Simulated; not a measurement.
# NiO: how its magnetic order melts

NiO (space group Fm3̄m, No. 225), with a = 4.172 Å. Exchange couplings were calculated with the PBEsol+U functional (a plane-wave cutoff of 420 eV and 12 × 12 × 6 k-points for the magnetic cell of 4 atoms), with U = 6 eV on Ni d, in the antiferromagnetic state. A classical Heisenberg model with these couplings (pairs out to 8.3 Å, 512 spins in a periodic cell) was then sampled by Monte Carlo. The order parameter is 1 when all spins follow the pattern of the state that the couplings come from.

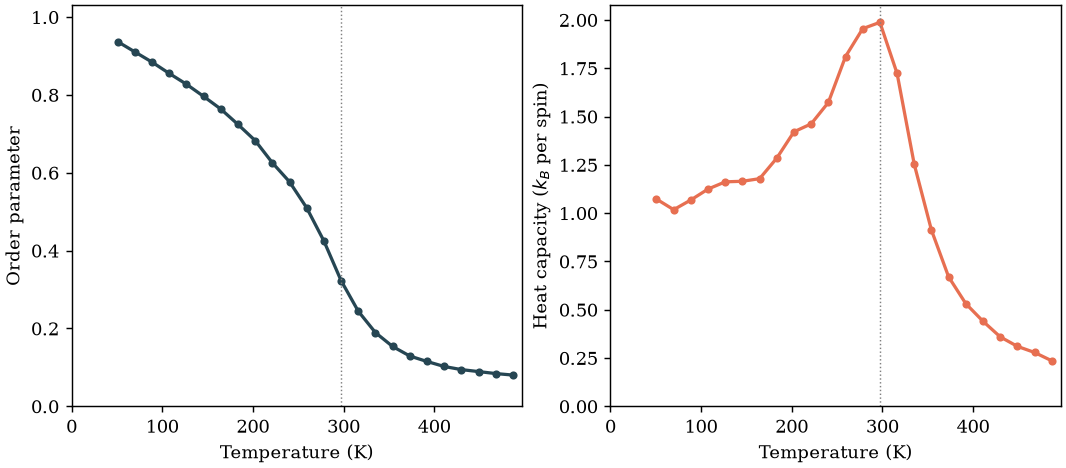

The heat capacity is highest at 297 K, and the order parameter falls through one half at 262 K. Mean-field theory with the same couplings gives 423 K, 42 % more: it leaves out fluctuations, and the small cell moves the peak down by a few per cent too. The heat capacity tends to about 1 k_B per spin at low temperature, as it must for classical spins; real, quantum spins freeze out and it goes to zero. The measured Néel temperature is about 523 K (arXiv:1210.6675); the peak computed here lies 43 % below it.

The run (SCF, exchange couplings and bands, from a saved state, PBEsol+U, spin-polarised, NiO, 4 atoms, k-mesh 12×12×6, cutoff 420 eV) took 12 min on 4 threads of Arm Neoverse V1, shared host. The earlier runs whose files it reads are not counted.
